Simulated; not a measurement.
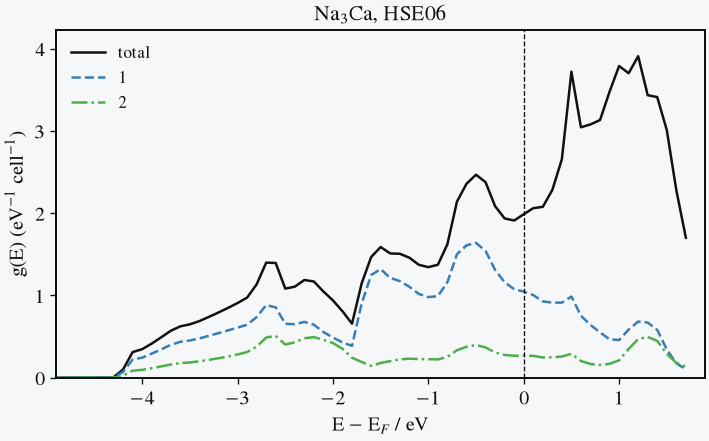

Density of states. Energies are counted from the Fermi level. The partial curves are projected on Löwdin-orthogonalised atomic shells; they sum to less than the total at higher energies, where shells without a projector contribute.

Calculation on Na₃Ca, space group Fm-3m (No. 225), 4 atoms in the cell.

DFT HSE06, scalar-relativistic, plane waves, PAW, no spin polarisation, 6×6×6 k mesh, 420 eV cutoff, Gaussian smearing of 0.1 eV.

Q: Assign each number in the legend. The candidates: Ca 4s, Na 3s.

A: 1 is Na 3s; 2 is Ca 4s.

Q: What is the density of states at the Fermi level?

A: It is a metal. The density of states at the Fermi level is about 2 per eV and cell (mean within 0.25 eV), or 0.5 per atom.

The HSE06 single point behind this (4 atoms in its input) took 6.8 min on 2 threads of Arm Neoverse V2, with a peak memory of 3.3 GiB. The host was shared, so the time is rough. The program was a development build.
